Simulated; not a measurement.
**TaN (septet): wB97M-V, B2PLYP over vertical spin and charge gaps, def2-QZVPP**

How well do these functionals follow the top wave-function level for TaN (septet) over vertical spin and charge gaps?

Computed with an electronic-structure code, Gaussian basis. Level: def2-QZVPP, all electrons in the functionals, frozen cores in the correlation of double hybrids and RPA.

To be run: wB97M-V, B2PLYP, at charge 0, septet; charge 0, quintet; charge 0, nonet; charge 1, sextet; charge 1, octet.

### Step 1. The geometry

The geometry is a PBE0/def2-TZVP stationary point (not a proven minimum). No spin-orbit coupling is included. Elements past krypton take def2 core potentials.

2 atoms, charge 0, spin multiplicity 7.

Atoms are counted from 1 here; the program's logs count them from 0.

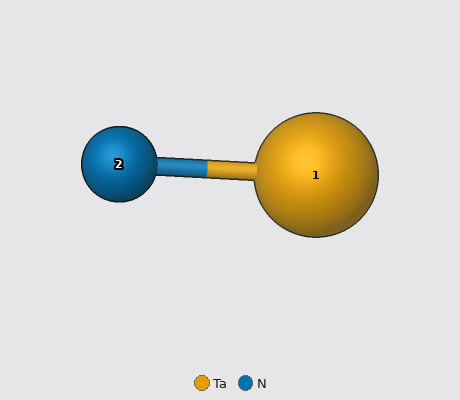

The geometry (tantalum amber, nitrogen blue); atoms are numbered from 1 in the order of the file.

No dispersion term is added; wB97M-V holds VV10 nonlocal correlation.

The geometry shown and the zero of energy belong to the point charge 0, septet. The yardstick, UCCSD(T), and other wave-function levels (R restricted, U unrestricted, valence and pair active spaces) come from earlier runs.

### Step 2. wB97M-V, charge 0, septet

in.yaml reads:

```yaml
crystal:
  periodic: [false, false, false]
  atoms:
    - {symbol: Ta, position_ang: [0.000000, 0.000000, 0.000000]}
    - {symbol: N, position_ang: [0.000000, 0.000000, 2.115400]}
basis:
  gaussian: {orbitals: "def2-QZVPP.json"}
magnetization: {spin_polarized: true, initial_magnetization: 6}
hamiltonian: {xc: {name: wB97M-V}}
output: {orbitals: {seedname: orbitals}}
```

The run is started by

```sh
$ dft run in.yaml --threads 2 --pin off --events-out ev --progress --plain --max-ram 15360MiB --backend cuda --devices 0, --max-vram 18GiB
```

Output:

```text
Functional definition: wB97M-V
  name "wB97M-V"
  cite "Mardirossian & Head-Gordon, J. Chem. Phys. 144, 214110 (2016) doi:10.1063/1.4952647"
  cite "Becke, J. Chem. Phys. 107, 8554 (1997) doi:10.1063/1.475007"
  cite "Vydrov & Van Voorhis, J. Chem. Phys. 133, 244103 (2010) doi:10.1063/1.3521275"
  # Of w^i u^j: cxij and so on, Table III.
  parameter omega = 0.3/bohr
  parameter cx = 0.15
  parameter cx01 = 1.007
  parameter cx10 = 0.259
  parameter css00 = 0.443
  parameter css04 = -1.437
  parameter css10 = -4.535
  parameter css20 = -3.390
  parameter css43 = 4.278
  parameter cos00 = 1.000
  parameter cos10 = 1.358
  parameter cos20 = 2.924
  parameter cos21 = -8.812
  parameter cos60 = -1.390
  parameter cos61 = 9.142
  parameter b = 6.0
  parameter c = 0.01
  gx(w, u) = 1 - cx + cx01*u + cx10*w
  gss(w, u) = css00 + css04*u^4 + css10*w + css20*w^2 + css43*w^4*u^3
  gos(w, u) = cos00 + cos10*w + (cos20 + cos21*u)*w^2 + (cos60 + cos61*u)*w^6
  exchange = spin_sum(e_x_unif_sr(omega)*gx(b97_w, b97_u_x)) + cx*exact_x_sr(omega) + exact_x_lr(omega)
  correlation = spin_sum(e_c_pw_mod_same_spin*gss(b97_w, b97_u_same))
      + integral(e_c_pw_mod_opposite_spin*gos(b97_w_opposite, b97_u_opposite)) + vv10(b, c)
584 factors; their error is unknown
139 factors; integrals over basis functions are off by at most 7.9e-5 eV
mean field evaluation 1: about -3030.1688 eV, gradient 1.6e1 eV
mean field evaluation 2: about -3030.5622 eV, gradient 1.3e1 eV
mean field evaluation 4: about -3031.4200 eV, gradient 1.2e0 eV
mean field evaluation 8: about -3031.5211 eV, gradient 1.5e-1 eV
mean field evaluation 16: about -3031.5298 eV, gradient 2.8e-3 eV
mean field evaluation 32: about -3031.1955 eV, gradient 2.8e0 eV
mean field -3031.52979773 eV, -111.4066652217 hartree, gradient 1.8e-5 eV, S^2 12.005014; 3 other end points of the search recorded, 0 dependent functions left out
reference -3031.52983743 eV, -111.4066666810 hartree; 13, 7 occupied and 125, 131 virtual orbitals, 584 factors
Total energy: -3031.52983743 eV, -111.4066666810 hartree
```

Run time: 8.5 s. Hardware: 1 × H100 (card shared with other runs) with 2 threads of AMD EPYC 7R13, shared host; peak host memory 0.94 GiB.

From the report: ⟨S²⟩ of the determinant 12.005 (pure septet: 12.00).

### Step 3. wB97M-V, charge 0, quintet

in.yaml, as its differences from that of step 2:

```diff
@@ -7,3 +7,3 @@
   gaussian: {orbitals: "def2-QZVPP.json"}
-magnetization: {spin_polarized: true, initial_magnetization: 6}
+magnetization: {spin_polarized: true, initial_magnetization: 4}
 hamiltonian: {xc: {name: wB97M-V}}
```

The command is unchanged.

Output:

```text
Functional definition: wB97M-V
  name "wB97M-V"
  cite "Mardirossian & Head-Gordon, J. Chem. Phys. 144, 214110 (2016) doi:10.1063/1.4952647"
  cite "Becke, J. Chem. Phys. 107, 8554 (1997) doi:10.1063/1.475007"
  cite "Vydrov & Van Voorhis, J. Chem. Phys. 133, 244103 (2010) doi:10.1063/1.3521275"
  # Of w^i u^j: cxij and so on, Table III.
  parameter omega = 0.3/bohr
  parameter cx = 0.15
  parameter cx01 = 1.007
  parameter cx10 = 0.259
  parameter css00 = 0.443
  parameter css04 = -1.437
  parameter css10 = -4.535
  parameter css20 = -3.390
  parameter css43 = 4.278
  parameter cos00 = 1.000
  parameter cos10 = 1.358
  parameter cos20 = 2.924
  parameter cos21 = -8.812
  parameter cos60 = -1.390
  parameter cos61 = 9.142
  parameter b = 6.0
  parameter c = 0.01
  gx(w, u) = 1 - cx + cx01*u + cx10*w
  gss(w, u) = css00 + css04*u^4 + css10*w + css20*w^2 + css43*w^4*u^3
  gos(w, u) = cos00 + cos10*w + (cos20 + cos21*u)*w^2 + (cos60 + cos61*u)*w^6
  exchange = spin_sum(e_x_unif_sr(omega)*gx(b97_w, b97_u_x)) + cx*exact_x_sr(omega) + exact_x_lr(omega)
  correlation = spin_sum(e_c_pw_mod_same_spin*gss(b97_w, b97_u_same))
      + integral(e_c_pw_mod_opposite_spin*gos(b97_w_opposite, b97_u_opposite)) + vv10(b, c)
584 factors; their error is unknown
139 factors; integrals over basis functions are off by at most 7.9e-5 eV
mean field evaluation 1: about -3025.7419 eV, gradient 3.6e1 eV
mean field evaluation 2: about -2969.9456 eV, gradient 1.0e2 eV
mean field evaluation 4: about -3032.4119 eV, gradient 1.8e0 eV
mean field evaluation 8: about -3032.4522 eV, gradient 2.1e-1 eV
mean field evaluation 16: about -3032.4690 eV, gradient 8.5e-3 eV
mean field evaluation 32: about -3032.4690 eV, gradient 5.3e-5 eV
mean field -3032.46900833 eV, -111.4411805748 hartree, gradient 1.4e-5 eV, S^2 6.017972; 4 other end points of the search recorded, 0 dependent functions left out
reference -3032.46904800 eV, -111.4411820328 hartree; 12, 8 occupied and 126, 130 virtual orbitals, 584 factors
Total energy: -3032.46904800 eV, -111.4411820328 hartree
```

Run time: 5.5 s. Hardware: 1 × H100 (card shared with other runs) with 2 threads of AMD EPYC 7R13, shared host; peak host memory 0.94 GiB.

From the report: ⟨S²⟩ of the determinant 6.018 (pure quintet: 6.00).

From charge 0, septet: -21.7 kcal/mol.

### Step 4. wB97M-V, charge 0, nonet

in.yaml, as its differences from that of step 3:

```diff
@@ -7,3 +7,3 @@
   gaussian: {orbitals: "def2-QZVPP.json"}
-magnetization: {spin_polarized: true, initial_magnetization: 4}
+magnetization: {spin_polarized: true, initial_magnetization: 8}
 hamiltonian: {xc: {name: wB97M-V}}
```

The command is unchanged.

Output:

```text
Functional definition: wB97M-V
  name "wB97M-V"
  cite "Mardirossian & Head-Gordon, J. Chem. Phys. 144, 214110 (2016) doi:10.1063/1.4952647"
  cite "Becke, J. Chem. Phys. 107, 8554 (1997) doi:10.1063/1.475007"
  cite "Vydrov & Van Voorhis, J. Chem. Phys. 133, 244103 (2010) doi:10.1063/1.3521275"
  # Of w^i u^j: cxij and so on, Table III.
  parameter omega = 0.3/bohr
  parameter cx = 0.15
  parameter cx01 = 1.007
  parameter cx10 = 0.259
  parameter css00 = 0.443
  parameter css04 = -1.437
  parameter css10 = -4.535
  parameter css20 = -3.390
  parameter css43 = 4.278
  parameter cos00 = 1.000
  parameter cos10 = 1.358
  parameter cos20 = 2.924
  parameter cos21 = -8.812
  parameter cos60 = -1.390
  parameter cos61 = 9.142
  parameter b = 6.0
  parameter c = 0.01
  gx(w, u) = 1 - cx + cx01*u + cx10*w
  gss(w, u) = css00 + css04*u^4 + css10*w + css20*w^2 + css43*w^4*u^3
  gos(w, u) = cos00 + cos10*w + (cos20 + cos21*u)*w^2 + (cos60 + cos61*u)*w^6
  exchange = spin_sum(e_x_unif_sr(omega)*gx(b97_w, b97_u_x)) + cx*exact_x_sr(omega) + exact_x_lr(omega)
  correlation = spin_sum(e_c_pw_mod_same_spin*gss(b97_w, b97_u_same))
      + integral(e_c_pw_mod_opposite_spin*gos(b97_w_opposite, b97_u_opposite)) + vv10(b, c)
584 factors; their error is unknown
139 factors; integrals over basis functions are off by at most 7.9e-5 eV
mean field evaluation 1: about -3026.6719 eV, gradient 1.6e1 eV
mean field evaluation 2: about -3027.5408 eV, gradient 8.8e0 eV
mean field evaluation 4: about -3027.8781 eV, gradient 2.9e-1 eV
mean field evaluation 8: about -3027.8895 eV, gradient 1.0e-1 eV
mean field evaluation 16: about -3027.8902 eV, gradient 4.3e-4 eV
mean field evaluation 32: about -3027.4902 eV, gradient 3.5e0 eV
mean field -3027.89023346 eV, -111.2729137021 hartree, gradient 1.4e-5 eV, S^2 20.004546; 2 other end points of the search recorded, 0 dependent functions left out
reference -3027.89027515 eV, -111.2729152342 hartree; 14, 6 occupied and 124, 132 virtual orbitals, 584 factors
Total energy: -3027.89027515 eV, -111.2729152342 hartree
```

It took 4.2 s on 1 × H100 (card shared with other runs) with 2 threads of AMD EPYC 7R13, shared host; peak host memory 0.94 GiB.

From the report: ⟨S²⟩ of the determinant 20.005 (pure nonet: 20.00).

From charge 0, septet: +83.9 kcal/mol.

### Step 5. wB97M-V, charge 1, sextet

in.yaml, as its differences from that of step 4:

```diff
@@ -7,3 +7,4 @@
   gaussian: {orbitals: "def2-QZVPP.json"}
-magnetization: {spin_polarized: true, initial_magnetization: 8}
+total_charge: 1
+magnetization: {spin_polarized: true, initial_magnetization: 5}
 hamiltonian: {xc: {name: wB97M-V}}
```

Launched as before.

Output:

```text
Functional definition: wB97M-V
  name "wB97M-V"
  cite "Mardirossian & Head-Gordon, J. Chem. Phys. 144, 214110 (2016) doi:10.1063/1.4952647"
  cite "Becke, J. Chem. Phys. 107, 8554 (1997) doi:10.1063/1.475007"
  cite "Vydrov & Van Voorhis, J. Chem. Phys. 133, 244103 (2010) doi:10.1063/1.3521275"
  # Of w^i u^j: cxij and so on, Table III.
  parameter omega = 0.3/bohr
  parameter cx = 0.15
  parameter cx01 = 1.007
  parameter cx10 = 0.259
  parameter css00 = 0.443
  parameter css04 = -1.437
  parameter css10 = -4.535
  parameter css20 = -3.390
  parameter css43 = 4.278
  parameter cos00 = 1.000
  parameter cos10 = 1.358
  parameter cos20 = 2.924
  parameter cos21 = -8.812
  parameter cos60 = -1.390
  parameter cos61 = 9.142
  parameter b = 6.0
  parameter c = 0.01
  gx(w, u) = 1 - cx + cx01*u + cx10*w
  gss(w, u) = css00 + css04*u^4 + css10*w + css20*w^2 + css43*w^4*u^3
  gos(w, u) = cos00 + cos10*w + (cos20 + cos21*u)*w^2 + (cos60 + cos61*u)*w^6
  exchange = spin_sum(e_x_unif_sr(omega)*gx(b97_w, b97_u_x)) + cx*exact_x_sr(omega) + exact_x_lr(omega)
  correlation = spin_sum(e_c_pw_mod_same_spin*gss(b97_w, b97_u_same))
      + integral(e_c_pw_mod_opposite_spin*gos(b97_w_opposite, b97_u_opposite)) + vv10(b, c)
584 factors; their error is unknown
139 factors; integrals over basis functions are off by at most 7.9e-5 eV
mean field evaluation 1: about -3016.8142 eV, gradient 3.9e1 eV
mean field evaluation 2: about -2979.8456 eV, gradient 8.4e1 eV
mean field evaluation 4: about -3024.0185 eV, gradient 2.1e0 eV
mean field evaluation 8: about -3024.0892 eV, gradient 6.5e-2 eV
mean field evaluation 16: about -3024.0957 eV, gradient 7.9e-4 eV
mean field evaluation 32: about -3024.6897 eV, gradient 3.8e-3 eV
mean field evaluation 64: about -3024.1742 eV, gradient 5.2e-2 eV
mean field -3024.68965680 eV, -111.1552946790 hartree, gradient 5.0e-6 eV, S^2 8.756717; 5 other end points of the search recorded, 0 dependent functions left out
reference -3024.68969702 eV, -111.1552961571 hartree; 12, 7 occupied and 126, 131 virtual orbitals, 584 factors
Total energy: -3024.68969702 eV, -111.1552961571 hartree
```

It took 23 s on 1 × H100 (card shared with other runs) with 2 threads of AMD EPYC 7R13, shared host; peak host memory 0.93 GiB.

From the report: ⟨S²⟩ of the determinant 8.757 (pure sextet: 8.75).

From charge 0, septet: +157.7 kcal/mol.

### Step 6. wB97M-V, charge 1, octet

in.yaml, as its differences from that of step 5:

```diff
@@ -8,3 +8,3 @@
 total_charge: 1
-magnetization: {spin_polarized: true, initial_magnetization: 5}
+magnetization: {spin_polarized: true, initial_magnetization: 7}
 hamiltonian: {xc: {name: wB97M-V}}
```

The command is unchanged.

Output:

```text
Functional definition: wB97M-V
  name "wB97M-V"
  cite "Mardirossian & Head-Gordon, J. Chem. Phys. 144, 214110 (2016) doi:10.1063/1.4952647"
  cite "Becke, J. Chem. Phys. 107, 8554 (1997) doi:10.1063/1.475007"
  cite "Vydrov & Van Voorhis, J. Chem. Phys. 133, 244103 (2010) doi:10.1063/1.3521275"
  # Of w^i u^j: cxij and so on, Table III.
  parameter omega = 0.3/bohr
  parameter cx = 0.15
  parameter cx01 = 1.007
  parameter cx10 = 0.259
  parameter css00 = 0.443
  parameter css04 = -1.437
  parameter css10 = -4.535
  parameter css20 = -3.390
  parameter css43 = 4.278
  parameter cos00 = 1.000
  parameter cos10 = 1.358
  parameter cos20 = 2.924
  parameter cos21 = -8.812
  parameter cos60 = -1.390
  parameter cos61 = 9.142
  parameter b = 6.0
  parameter c = 0.01
  gx(w, u) = 1 - cx + cx01*u + cx10*w
  gss(w, u) = css00 + css04*u^4 + css10*w + css20*w^2 + css43*w^4*u^3
  gos(w, u) = cos00 + cos10*w + (cos20 + cos21*u)*w^2 + (cos60 + cos61*u)*w^6
  exchange = spin_sum(e_x_unif_sr(omega)*gx(b97_w, b97_u_x)) + cx*exact_x_sr(omega) + exact_x_lr(omega)
  correlation = spin_sum(e_c_pw_mod_same_spin*gss(b97_w, b97_u_same))
      + integral(e_c_pw_mod_opposite_spin*gos(b97_w_opposite, b97_u_opposite)) + vv10(b, c)
584 factors; their error is unknown
139 factors; integrals over basis functions are off by at most 7.9e-5 eV
mean field evaluation 1: about -3020.5504 eV, gradient 2.0e1 eV
mean field evaluation 2: about -3021.7288 eV, gradient 9.3e0 eV
mean field evaluation 4: about -3022.0597 eV, gradient 5.7e-1 eV
mean field evaluation 8: about -3022.0760 eV, gradient 5.1e-2 eV
mean field evaluation 16: about -3022.0842 eV, gradient 6.0e-4 eV
mean field evaluation 32: about -3022.0703 eV, gradient 3.8e-2 eV
mean field -3022.08418408 eV, -111.0595453229 hartree, gradient 7.8e-6 eV, S^2 15.753739; 2 other end points of the search recorded, 0 dependent functions left out
reference -3022.08422560 eV, -111.0595468485 hartree; 13, 6 occupied and 125, 132 virtual orbitals, 584 factors
Total energy: -3022.08422560 eV, -111.0595468485 hartree
```

It took 11 s on 1 × H100 (card shared with other runs) with 2 threads of AMD EPYC 7R13, shared host; peak host memory 0.94 GiB.

From the report: ⟨S²⟩ of the determinant 15.754 (pure octet: 15.75).

From charge 0, septet: +217.8 kcal/mol.

(Part 1 of 2 ends here.)
